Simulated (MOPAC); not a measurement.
# PM7 run of C4H10O (SMILES COC(C)C), part 2 of 2

MOPAC 23.2.5. Earlier steps stand in the parts before.

## 3. The doublet cation: a structure relaxation at PM7

job.mop reads:

```
UHF CHARGE=1 DISP CYCLES=300 GNORM=0.05 DOUBLET PM7 AUX(PRECISION=6) THREADS=1
C4H10O optimise

C -1.581067 1 -0.290049 1 1.259820 1
O -1.059337 1 -0.301756 1 -0.052338 1
C 0.186244 1 0.374057 1 -0.195228 1
C 1.318699 1 -0.484565 1 0.371768 1
C 0.312382 1 0.547883 1 -1.710909 1
H -0.934537 1 -0.844781 1 1.946109 1
H -1.739518 1 0.732997 1 1.613870 1
H -2.543302 1 -0.806105 1 1.146439 1
H 0.133320 1 1.358940 1 0.317622 1
H 2.298849 1 -0.104131 1 0.069030 1
H 1.234705 1 -1.518258 1 0.012786 1
H 1.294814 1 -0.516031 1 1.465073 1
H 1.230927 1 1.077588 1 -1.976654 1
H 0.316200 1 -0.424901 1 -2.218421 1
H -0.540285 1 1.111204 1 -2.110001 1
```

On the command line:

```sh
$ mopac job.mop
```

job.out:

```text
MOPAC v23.2.5
PM7 CALCULATION RESULTS

 *  PM7        - The PM7 Hamiltonian to be used
 *  DOUBLET    - SPIN STATE DEFINED AS A DOUBLET
 *  UHF        - UNRESTRICTED HARTREE-FOCK CALCULATION
 *
 *
 *
 *                 CHARGE ON SYSTEM = +1
 *
 *
 *
 *  THREADS=1  - MULTI-THREADING NOT USED
 *  CYCLES=    - DO A MAXIMUM OF 300 STEPS
 *  GNORM      - EXIT WHEN GRADIENT NORM DROPS BELOW 0.050
 *  AUX        - OUTPUT AUXILIARY INFORMATION
 *  DISP       - PRINT DISPERSION AND HYDROGEN BOND ENERGIES
UHF CHARGE=1 DISP CYCLES=300 GNORM=0.05 DOUBLET PM7 AUX(PRECISION=6) THREADS=1
 C4H10O optimise

   ATOM   CHEMICAL          X               Y               Z
  NUMBER   SYMBOL      (ANGSTROMS)     (ANGSTROMS)     (ANGSTROMS)

     1       C         -1.58106700  *  -0.29004900  *   1.25982000  *
     2       O         -1.05933700  *  -0.30175600  *  -0.05233800  *
     3       C          0.18624400  *   0.37405700  *  -0.19522800  *
     4       C          1.31869900  *  -0.48456500  *   0.37176800  *
     5       C          0.31238200  *   0.54788300  *  -1.71090900  *
     6       H         -0.93453700  *  -0.84478100  *   1.94610900  *
     7       H         -1.73951800  *   0.73299700  *   1.61387000  *
     8       H         -2.54330200  *  -0.80610500  *   1.14643900  *
     9       H          0.13332000  *   1.35894000  *   0.31762200  *
    10       H          2.29884900  *  -0.10413100  *   0.06903000  *
    11       H          1.23470500  *  -1.51825800  *   0.01278600  *
    12       H          1.29481400  *  -0.51603100  *   1.46507300  *
    13       H          1.23092700  *   1.07758800  *  -1.97665400  *
    14       H          0.31620000  *  -0.42490100  *  -2.21842100  *
    15       H         -0.54028500  *   1.11120400  *  -2.11000100  *

          CARTESIAN COORDINATES

    NO.       ATOM           X           Y           Z

     1         C         -1.5811     -0.2900      1.2598
     2         O         -1.0593     -0.3018     -0.0523
     3         C          0.1862      0.3741     -0.1952
     4         C          1.3187     -0.4846      0.3718
     5         C          0.3124      0.5479     -1.7109
     6         H         -0.9345     -0.8448      1.9461
     7         H         -1.7395      0.7330      1.6139
     8         H         -2.5433     -0.8061      1.1464
     9         H          0.1333      1.3589      0.3176
    10         H          2.2988     -0.1041      0.0690
    11         H          1.2347     -1.5183      0.0128
    12         H          1.2948     -0.5160      1.4651
    13         H          1.2309      1.0776     -1.9767
    14         H          0.3162     -0.4249     -2.2184
    15         H         -0.5403      1.1112     -2.1100

           Empirical Formula: C4 H10 O  =    15 atoms

      MOLECULAR POINT GROUP   :   C1

 DOUBLET STATE CALCULATION

          UHF CALCULATION, NO. OF ALPHA ELECTRONS =   16
                           NO. OF BETA  ELECTRONS =   15

          Geometry optimization using EF

          DIAGONAL MATRIX USED AS START HESSIAN

 CYCLE:     1 TIME:   0.004 TIME LEFT:  2.00D  GRAD.:    55.380 HEAT:  153.5817
 CYCLE:     2 TIME:   0.008 TIME LEFT:  2.00D  GRAD.:    33.092 HEAT:  152.3512
 CYCLE:     3 TIME:   0.000 TIME LEFT:  2.00D  GRAD.:    39.206 HEAT:  152.2275
 CYCLE:     4 TIME:   0.004 TIME LEFT:  2.00D  GRAD.:    24.019 HEAT:  151.7448
 CYCLE:     5 TIME:   0.004 TIME LEFT:  2.00D  GRAD.:    25.743 HEAT:  151.6837
 CYCLE:     6 TIME:   0.000 TIME LEFT:  2.00D  GRAD.:    22.654 HEAT:  151.6222
 CYCLE:     7 TIME:   0.004 TIME LEFT:  2.00D  GRAD.:    24.721 HEAT:  151.6196
 CYCLE:     8 TIME:   0.000 TIME LEFT:  2.00D  GRAD.:    22.281 HEAT:  151.6035
 CYCLE:     9 TIME:   0.000 TIME LEFT:  2.00D  GRAD.:    13.560 HEAT:  151.4488
 CYCLE:    10 TIME:   0.004 TIME LEFT:  2.00D  GRAD.:     7.425 HEAT:  151.3816
 CYCLE:    11 TIME:   0.000 TIME LEFT:  2.00D  GRAD.:     5.139 HEAT:  151.3613
 CYCLE:    12 TIME:   0.004 TIME LEFT:  2.00D  GRAD.:     3.020 HEAT:  151.3468
 CYCLE:    13 TIME:   0.000 TIME LEFT:  2.00D  GRAD.:     3.383 HEAT:  151.3339
 CYCLE:    14 TIME:   0.004 TIME LEFT:  2.00D  GRAD.:     5.764 HEAT:  151.2989
 CYCLE:    15 TIME:   0.004 TIME LEFT:  2.00D  GRAD.:     5.215 HEAT:  151.2634
 CYCLE:    16 TIME:   0.004 TIME LEFT:  2.00D  GRAD.:     5.754 HEAT:  151.2124
 CYCLE:    17 TIME:   0.000 TIME LEFT:  2.00D  GRAD.:     5.143 HEAT:  151.1862
 CYCLE:    18 TIME:   0.000 TIME LEFT:  2.00D  GRAD.:     4.314 HEAT:  151.1517
 CYCLE:    19 TIME:   0.004 TIME LEFT:  2.00D  GRAD.:     4.568 HEAT:  151.0863
 CYCLE:    20 TIME:   0.004 TIME LEFT:  2.00D  GRAD.:     6.218 HEAT:  151.0297
 CYCLE:    21 TIME:   0.000 TIME LEFT:  2.00D  GRAD.:     7.060 HEAT:  150.9719
 CYCLE:    22 TIME:   0.004 TIME LEFT:  2.00D  GRAD.:     7.750 HEAT:  150.9462
 CYCLE:    23 TIME:   0.004 TIME LEFT:  2.00D  GRAD.:     4.830 HEAT:  150.9022
 CYCLE:    24 TIME:   0.000 TIME LEFT:  2.00D  GRAD.:     3.278 HEAT:  150.8598
 CYCLE:    25 TIME:   0.000 TIME LEFT:  2.00D  GRAD.:     3.357 HEAT:  150.8079
 CYCLE:    26 TIME:   0.004 TIME LEFT:  2.00D  GRAD.:     4.379 HEAT:  150.7353
 CYCLE:    27 TIME:   0.004 TIME LEFT:  2.00D  GRAD.:     5.859 HEAT:  150.7262
 CYCLE:    28 TIME:   0.000 TIME LEFT:  2.00D  GRAD.:     4.897 HEAT:  150.6260
 CYCLE:    29 TIME:   0.004 TIME LEFT:  2.00D  GRAD.:     4.877 HEAT:  150.5241
 CYCLE:    30 TIME:   0.004 TIME LEFT:  2.00D  GRAD.:     5.863 HEAT:  150.4172
 CYCLE:    31 TIME:   0.000 TIME LEFT:  2.00D  GRAD.:    10.675 HEAT:  150.3849
 CYCLE:    32 TIME:   0.000 TIME LEFT:  2.00D  GRAD.:    10.803 HEAT:  150.2352
 CYCLE:    33 TIME:   0.004 TIME LEFT:  2.00D  GRAD.:     6.981 HEAT:  150.2221
 CYCLE:    34 TIME:   0.000 TIME LEFT:  2.00D  GRAD.:     4.128 HEAT:  150.1287
 CYCLE:    35 TIME:   0.004 TIME LEFT:  2.00D  GRAD.:     7.202 HEAT:  150.0435
 CYCLE:    36 TIME:   0.000 TIME LEFT:  2.00D  GRAD.:     4.591 HEAT:  149.9913
 CYCLE:    37 TIME:   0.000 TIME LEFT:  2.00D  GRAD.:     5.144 HEAT:  149.8972
 CYCLE:    38 TIME:   0.004 TIME LEFT:  2.00D  GRAD.:     3.426 HEAT:  149.8459
 CYCLE:    39 TIME:   0.004 TIME LEFT:  2.00D  GRAD.:     8.105 HEAT:  149.7843
 CYCLE:    40 TIME:   0.000 TIME LEFT:  2.00D  GRAD.:     5.639 HEAT:  149.7495
 CYCLE:    41 TIME:   0.000 TIME LEFT:  2.00D  GRAD.:     4.020 HEAT:  149.6986
 CYCLE:    42 TIME:   0.004 TIME LEFT:  2.00D  GRAD.:     3.467 HEAT:  149.6629
 CYCLE:    43 TIME:   0.000 TIME LEFT:  2.00D  GRAD.:     2.569 HEAT:  149.6438
 CYCLE:    44 TIME:   0.004 TIME LEFT:  2.00D  GRAD.:     3.627 HEAT:  149.6242
 CYCLE:    45 TIME:   0.004 TIME LEFT:  2.00D  GRAD.:     4.364 HEAT:  149.6198
 CYCLE:    46 TIME:   0.000 TIME LEFT:  2.00D  GRAD.:     2.124 HEAT:  149.6071
 CYCLE:    47 TIME:   0.000 TIME LEFT:  2.00D  GRAD.:     1.286 HEAT:  149.6004
 CYCLE:    48 TIME:   0.004 TIME LEFT:  2.00D  GRAD.:     1.894 HEAT:  149.5934
 CYCLE:    49 TIME:   0.000 TIME LEFT:  2.00D  GRAD.:     1.211 HEAT:  149.5899
 CYCLE:    50 TIME:   0.004 TIME LEFT:  2.00D  GRAD.:     3.299 HEAT:  149.5901
 CYCLE:    51 TIME:   0.000 TIME LEFT:  2.00D  GRAD.:     1.329 HEAT:  149.5812
 CYCLE:    52 TIME:   0.004 TIME LEFT:  2.00D  GRAD.:     1.020 HEAT:  149.5810
 CYCLE:    53 TIME:   0.000 TIME LEFT:  2.00D  GRAD.:     0.667 HEAT:  149.5783
 CYCLE:    54 TIME:   0.004 TIME LEFT:  2.00D  GRAD.:     0.432 HEAT:  149.5774
 CYCLE:    55 TIME:   0.008 TIME LEFT:  2.00D  GRAD.:     1.230 HEAT:  149.5789
 CYCLE:    56 TIME:   0.004 TIME LEFT:  2.00D  GRAD.:     0.337 HEAT:  149.5759
 CYCLE:    57 TIME:   0.000 TIME LEFT:  2.00D  GRAD.:     0.255 HEAT:  149.5758
 CYCLE:    58 TIME:   0.004 TIME LEFT:  2.00D  GRAD.:     0.426 HEAT:  149.5759
 CYCLE:    59 TIME:   0.000 TIME LEFT:  2.00D  GRAD.:     0.084 HEAT:  149.5757
 CYCLE:    60 TIME:   0.000 TIME LEFT:  2.00D  GRAD.:     0.069 HEAT:  149.5757
 CYCLE:    61 TIME:   0.004 TIME LEFT:  2.00D  GRAD.:     0.094 HEAT:  149.5757
 CYCLE:    62 TIME:   0.000 TIME LEFT:  2.00D  GRAD.:     0.103 HEAT:  149.5757
 CYCLE:    63 TIME:   0.000 TIME LEFT:  2.00D  GRAD.:     0.115 HEAT:  149.5756
 CYCLE:    64 TIME:   0.004 TIME LEFT:  2.00D  GRAD.:     0.165 HEAT:  149.5756
 CYCLE:    65 TIME:   0.000 TIME LEFT:  2.00D  GRAD.:     1.481 HEAT:  149.5766
 CYCLE:    66 TIME:   0.004 TIME LEFT:  2.00D  GRAD.:     1.339 HEAT:  149.5799
 CYCLE:    67 TIME:   0.004 TIME LEFT:  2.00D  GRAD.:     3.081 HEAT:  149.5802
 CYCLE:    68 TIME:   0.000 TIME LEFT:  2.00D  GRAD.:     1.438 HEAT:  149.5772
 CYCLE:    69 TIME:   0.004 TIME LEFT:  2.00D  GRAD.:     0.395 HEAT:  149.5754
 CYCLE:    70 TIME:   0.000 TIME LEFT:  2.00D  GRAD.:     0.130 HEAT:  149.5754
 CYCLE:    71 TIME:   0.000 TIME LEFT:  2.00D  GRAD.:     0.108 HEAT:  149.5753
 CYCLE:    72 TIME:   0.004 TIME LEFT:  2.00D  GRAD.:     0.097 HEAT:  149.5753
 CYCLE:    73 TIME:   0.000 TIME LEFT:  2.00D  GRAD.:     0.136 HEAT:  149.5753
 CYCLE:    74 TIME:   0.000 TIME LEFT:  2.00D  GRAD.:     0.132 HEAT:  149.5753
 CYCLE:    75 TIME:   0.004 TIME LEFT:  2.00D  GRAD.:     0.173 HEAT:  149.5753
 CYCLE:    76 TIME:   0.000 TIME LEFT:  2.00D  GRAD.:     0.113 HEAT:  149.5753
 CYCLE:    77 TIME:   0.000 TIME LEFT:  2.00D  GRAD.:     0.251 HEAT:  149.5753
 CYCLE:    78 TIME:   0.004 TIME LEFT:  2.00D  GRAD.:     0.224 HEAT:  149.5753
 CYCLE:    79 TIME:   0.000 TIME LEFT:  2.00D  GRAD.:     0.228 HEAT:  149.5753
 CYCLE:    80 TIME:   0.000 TIME LEFT:  2.00D  GRAD.:     0.148 HEAT:  149.5753
 CYCLE:    81 TIME:   0.004 TIME LEFT:  2.00D  GRAD.:     0.209 HEAT:  149.5753
 CYCLE:    82 TIME:   0.000 TIME LEFT:  2.00D  GRAD.:     0.169 HEAT:  149.5753
 CYCLE:    83 TIME:   0.000 TIME LEFT:  2.00D  GRAD.:     0.187 HEAT:  149.5753
 CYCLE:    84 TIME:   0.004 TIME LEFT:  2.00D  GRAD.:     0.200 HEAT:  149.5753
 CYCLE:    85 TIME:   0.000 TIME LEFT:  2.00D  GRAD.:     0.384 HEAT:  149.5758
 CYCLE:    86 TIME:   0.004 TIME LEFT:  2.00D  GRAD.:     0.216 HEAT:  149.5753
 CYCLE:    87 TIME:   0.000 TIME LEFT:  2.00D  GRAD.:     0.566 HEAT:  149.5760
 CYCLE:    88 TIME:   0.000 TIME LEFT:  2.00D  GRAD.:     0.190 HEAT:  149.5753
 CYCLE:    89 TIME:   0.004 TIME LEFT:  2.00D  GRAD.:     0.182 HEAT:  149.5753
 CYCLE:    90 TIME:   0.000 TIME LEFT:  2.00D  GRAD.:     0.203 HEAT:  149.5753

 HEAT OF FORMATION IS ESSENTIALLY STATIONARY

 -------------------------------------------------------------------------------
 UHF CHARGE=1 DISP CYCLES=300 GNORM=0.05 DOUBLET PM7 AUX(PRECISION=6) THREADS=1
 C4H10O optimise

     GEOMETRY OPTIMISED USING EIGENVECTOR FOLLOWING (EF).
     SCF FIELD WAS ACHIEVED

                              PM7 CALCULATION

          FINAL HEAT OF FORMATION =        149.57528 KCAL/MOL =     625.82299 KJ/MOL

          TOTAL ENERGY            =     -21047.22994 KCAL/MOL = ELECTRONIC ENERGY + CORE-CORE REPULSION
          ENERGY OF ATOMS         =      21197.56619 KCAL/MOL
                              SUM =        150.33625 KCAL/MOL
          DISPERSION ENERGY       =         -0.76097 KCAL/MOL
                              SUM =        149.57528 KCAL/MOL = FINAL HEAT OF FORMATION

          TOTAL ENERGY            =       -912.69427 EV
          ELECTRONIC ENERGY       =      -3634.05081 EV
          CORE-CORE REPULSION     =       2721.35654 EV
          COSMO AREA              =        126.34 SQUARE ANGSTROMS
          COSMO VOLUME            =        114.08 CUBIC ANGSTROMS

          GRADIENT NORM           =          0.20290          =       0.05239 PER ATOM
          IONIZATION POTENTIAL    =         17.324524 EV
          ALPHA SOMO LUMO (EV)    =        -17.325 -5.278
          BETA  SOMO LUMO (EV)    =        -17.348 -8.264
          NO. OF ALPHA ELECTRONS  =         16
          NO. OF BETA  ELECTRONS  =         15
          MOLECULAR WEIGHT        =         74.1224         POINT GROUP:  Cs

          MOLECULAR DIMENSIONS (Angstroms)

            Atom       Atom       Distance
            H    10    H     8     5.23001
            H     6    H    15     4.10282
            H     7    H    11     2.85847

          SCF CALCULATIONS        =        103

          WALL-CLOCK TIME         =      0.184 SECONDS
          COMPUTATION TIME        =      0.178 SECONDS

   ATOM   CHEMICAL          X               Y               Z
  NUMBER   SYMBOL      (ANGSTROMS)     (ANGSTROMS)     (ANGSTROMS)

     1       C         -1.76041285  *  -0.14007584  *   1.08433299  *
     2       O         -0.79051034  *  -0.57519161  *   0.21178127  *
     3       C          0.29536523  *   0.34535985  *  -0.10723397  *
     4       C          1.51465216  *  -0.46792097  *   0.27534267  *
     5       C          0.12051408  *   0.52704664  *  -1.60193016  *
     6       H         -1.79430496  *  -0.89556747  *   1.91734067  *
     7       H         -1.67301684  *   0.88123564  *   1.48263504  *
     8       H         -2.74336964  *  -0.28813490  *   0.55842897  *
     9       H          0.21479891  *   1.30241421  *   0.45871746  *
    10       H          2.43860264  *   0.04327847  *  -0.06630489  *
    11       H          1.54653136  *  -1.46806917  *  -0.18810242  *
    12       H          1.62669258  *  -0.59851979  *   1.36268709  *
    13       H          0.97760055  *   1.09481008  *  -2.02009890  *
    14       H          0.09531499  *  -0.42048108  *  -2.16540341  *
    15       H         -0.78042223  *   1.10080093  *  -1.86765834  *

                             CARTESIAN COORDINATES

   1    C       -1.760412851    -0.140075845     1.084332987
   2    O       -0.790510343    -0.575191613     0.211781274
   3    C        0.295365234     0.345359850    -0.107233973
   4    C        1.514652159    -0.467920966     0.275342667
   5    C        0.120514076     0.527046641    -1.601930163
   6    H       -1.794304959    -0.895567471     1.917340667
   7    H       -1.673016840     0.881235645     1.482635038
   8    H       -2.743369638    -0.288134895     0.558428967
   9    H        0.214798906     1.302414207     0.458717459
  10    H        2.438602637     0.043278469    -0.066304893
  11    H        1.546531357    -1.468069167    -0.188102424
  12    H        1.626692582    -0.598519788     1.362687085
  13    H        0.977600552     1.094810079    -2.020098905
  14    H        0.095314986    -0.420481078    -2.165403410
  15    H       -0.780422229     1.100800930    -1.867658340

           Empirical Formula: C4 H10 O  =    15 atoms

      MOLECULAR POINT GROUP   :   Cs

          ALPHA EIGENVALUES
 -39.99230 -33.67016 -30.69009 -29.21056 -26.28456 -23.50230 -22.83390 -22.03838
 -20.24423 -19.65650 -19.50964 -18.41675 -17.92444 -17.84801 -17.37035 -17.32452
  -5.27822  -2.75408  -1.59738  -1.25361  -0.99318  -0.52965  -0.18568   0.09155
   0.79109   0.81543   0.88727   0.90480   1.99921   2.09209

           BETA EIGENVALUES
 -36.88629 -33.42942 -29.97929 -29.12715 -26.05002 -23.23556 -21.76548 -21.19906
 -20.05001 -19.44668 -19.16880 -18.10707 -17.65795 -17.55559 -17.34783  -8.26378
  -4.67534  -2.39987  -1.54906  -1.19341  -0.78544  -0.45516  -0.16518   0.13694
   0.80044   0.83198   0.89177   0.90990   2.00054   2.09434

              NET ATOMIC CHARGES AND DIPOLE CONTRIBUTIONS

  ATOM NO.   TYPE          CHARGE      No. of ELECS.   s-Pop       p-Pop
    1          C          -0.360070        4.3601     1.11550     3.24457
    2          O           0.223997        5.7760     1.90005     3.87595
    3          C           0.035573        3.9644     1.12817     2.83625
    4          C          -0.486564        4.4866     1.06109     3.42547
    5          C          -0.484966        4.4850     1.06154     3.42343
    6          H           0.251871        0.7481     0.74813
    7          H           0.204041        0.7960     0.79596
    8          H           0.250560        0.7494     0.74944
    9          H           0.176956        0.8230     0.82304
   10          H           0.215825        0.7842     0.78418
   11          H           0.193028        0.8070     0.80697
   12          H           0.185711        0.8143     0.81429
   13          H           0.216041        0.7840     0.78396
   14          H           0.193014        0.8070     0.80699
   15          H           0.184983        0.8150     0.81502
 DIPOLE           X         Y         Z       TOTAL
 POINT-CHG.    -1.990     0.304     1.553     2.543
 HYBRID        -0.072    -0.148    -0.014     0.165
 SUM           -2.062     0.156     1.539     2.578

          ATOMIC ORBITAL ELECTRON POPULATIONS

     Atom    s        px        py        pz
    1  C   1.11550   0.99500   1.19846   1.05110
    2  O   1.90005   1.23923   1.39950   1.23722
    3  C   1.12817   0.82893   0.98816   1.01916
    4  C   1.06109   1.05722   1.16390   1.20434
    5  C   1.06154   1.22821   1.22192   0.97331
    6  H   0.74813
    7  H   0.79596
    8  H   0.74944
    9  H   0.82304
   10  H   0.78418
   11  H   0.80697
   12  H   0.81429
   13  H   0.78396
   14  H   0.80699
   15  H   0.81502

                    (SZ)    =    0.500000
                    (S**2)  =    0.758096

          ATOMIC ORBITAL SPIN POPULATIONS

    Atom   Total    s     px     py     pz
         Atomic
    1  C -0.0006 -0.008 -0.011  0.002  0.017
    2  O  0.8518  0.019  0.241  0.133  0.459
    3  C -0.0459 -0.005 -0.027 -0.014 -0.000
    4  C  0.0365  0.004  0.026  0.002  0.003
    5  C  0.0418  0.005  0.000  0.005  0.032
    6  H  0.0617  0.062
    7  H -0.0005 -0.000
    8  H  0.0587  0.059
    9  H  0.0004  0.000
   10  H  0.0003  0.000
   11  H -0.0012 -0.001
   12  H -0.0010 -0.001
   13  H  0.0008  0.001
   14  H -0.0014 -0.001
   15  H -0.0012 -0.001

 *                    *
 * JOB ENDED NORMALLY *
 *                    *

 TOTAL JOB TIME:             0.18 SECONDS

 == MOPAC DONE ==
```

Wall time 0.2 s (1 thread of Intel Xeon 6975P-C (Granite Rapids), shared host).

Steps, from the record of the run:

| step | energy from the first frame kept (eV) | largest force (eV/Å) |
| --- | --- | --- |
| 0 | 0.0000 | 1.1468 |
| 4 | -0.0823 | 0.6572 |
| 8 | -0.0925 | 0.3384 |
| 12 | -0.0975 | 0.0778 |
| 16 | -0.1039 | 0.1067 |
| 20 | -0.1132 | 0.1231 |
| 24 | -0.1203 | 0.0647 |
| 28 | -0.1326 | 0.1392 |
| 32 | -0.1457 | 0.1889 |
| 36 | -0.1598 | 0.0805 |
| 40 | -0.1684 | 0.1003 |
| 44 | -0.1718 | 0.0924 |
| 48 | -0.1731 | 0.0215 |
| 52 | -0.1736 | 0.0158 |
| 56 | -0.1737 | 0.0047 |
| 60 | -0.1737 | 0.0019 |
| 64 | -0.1737 | 0.0380 |
| 68 | -0.1737 | 0.0072 |
| 72 | -0.1737 | 0.0026 |
| 76 | -0.1737 | 0.0049 |
| 80 | -0.1737 | 0.0041 |
| 84 | -0.1737 | 0.0100 |
| 88 | -0.1737 | 0.0034 |
| 89 | -0.1737 | 0.0042 |

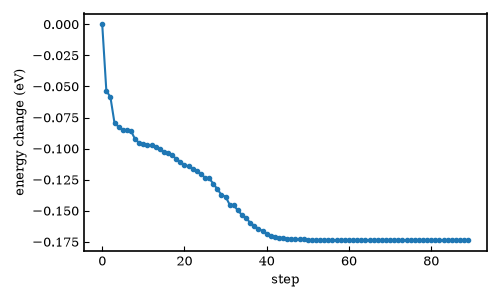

Energy along the run.

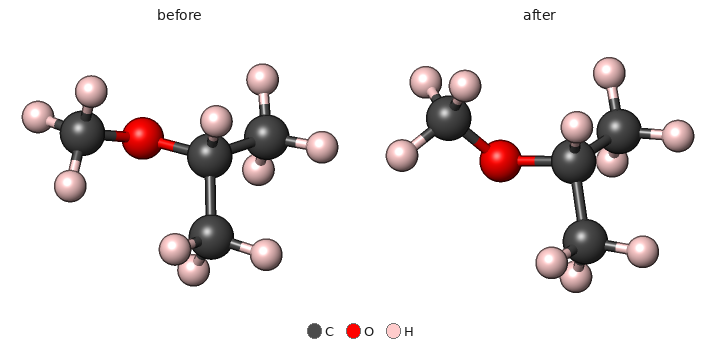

Before and after, at one scale.

After the run. Bond lengths: C1–O2 1.375 Å, O2–C3 1.459 Å, C3–C4 1.515 Å, C3–C5 1.516 Å, C1–H6 1.125 Å, C1–H7 1.100 Å, C1–H8 1.125 Å, C3–H9 1.115 Å, C4–H10 1.110 Å, C4–H11 1.103 Å, C4–H12 1.101 Å, C5–H13 1.110 Å, C5–H14 1.103 Å, C5–H15 1.101 Å. Some angles: C1–O2–C3 117.6°, O2–C3–C4 101.8°, O2–C3–C5 101.9°, C4–C3–C5 114.0°, O2–C1–H6 106.2°, O2–C1–H7 117.9°, O2–C1–H8 106.1°, O2–C3–H9 112.1°, C4–C3–H9 113.0°, C5–C3–H9 112.9°.

## 4. Results

What follows sums up all 2 parts.

At PM7:

```
                                                               quantity           value
                                    run 1, PM7: total energy at the end    -33.87519 Eh
                                              run 1, PM7: dipole moment          1.46 D
                                                run 1, PM7: HOMO energy        -9.83 eV
                                                run 1, PM7: LUMO energy         2.56 eV
                                              run 1, PM7: HOMO–LUMO gap        12.39 eV
                                          run 1, PM7: dispersion energy    -3.10 kJ/mol
                                          run 1, PM7: heat of formation  -60.2 kcal/mol
                                doublet cation: total energy at the end    -33.54090 Eh
                             doublet cation: HOMO energy (over α and β)       -17.32 eV
                             doublet cation: LUMO energy (over α and β)        -8.26 eV
                                      doublet cation: dispersion energy    -3.18 kJ/mol
                                      doublet cation: heat of formation  149.6 kcal/mol
                                                   doublet cation: ⟨S²⟩           0.758
adiabatic ionisation energy (to the doublet cation, no zero-point term)        9.096 eV
```

What this shows: The adiabatic ionisation energy (to the doublet cation, no zero-point term) is 9.10 eV (210 kcal/mol). The optimisation (run 1, PM7) took 71 steps and changed the energy by -0.120 eV. The measured heat of formation at 298 K is -60.2 kcal/mol (CRC Handbook of Chemistry and Physics); the method is off by +0.0 kcal/mol. The optimisation (doublet cation) took 89 steps and changed the energy by -0.174 eV.
